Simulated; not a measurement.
# ⁷Li MAS spectrum of paramagnetic Li₂MnSiO₄ at two spinning rates

Li₂MnSiO₄, tetragonal, space group I4̄2m (No. 121). Its Mn ions each carry a spin of 5/2, and some of their spin density reaches the other nuclei. That density was computed with r²SCAN, relaxed atoms and all moments parallel, and scaled down to the polarisation that a field gives above the ordering temperature, as S(S + 1)/(T − θ), with θ set to zero, which leaves the size of the shifts rough. The spread of the sidebands comes from the dipole fields of the ions. The spectra are drawn for 9.4 T (155.6 MHz) and 320 K, with lines of a set width; real ones are often much broader and then run together.

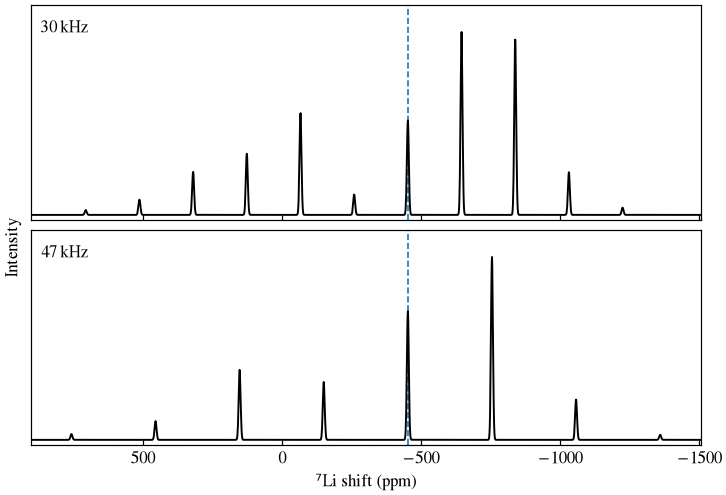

The isotropic line stands at −453 ppm (dashed) in both spectra. All others are sidebands, 193 ppm apart at 30 kHz and 302 ppm at 47 kHz, so they move when the rate changes and give themselves away. At 30 kHz a sideband is even stronger than the isotropic line. Orbital shifts and those from an anisotropic g aren't included. Quadrupolar couplings are left out too. The structure is taken as given: this run doesn't tell whether it is the form that the compound takes at room conditions.

The run (SCF and fields at the nuclei, r2SCAN, spin-polarised, Li2MnSiO4, 16 atoms, k-mesh 3×6×6, cutoff 500 eV) took 38 s on 4 threads of Intel Xeon 6975P-C (Granite Rapids), shared host.
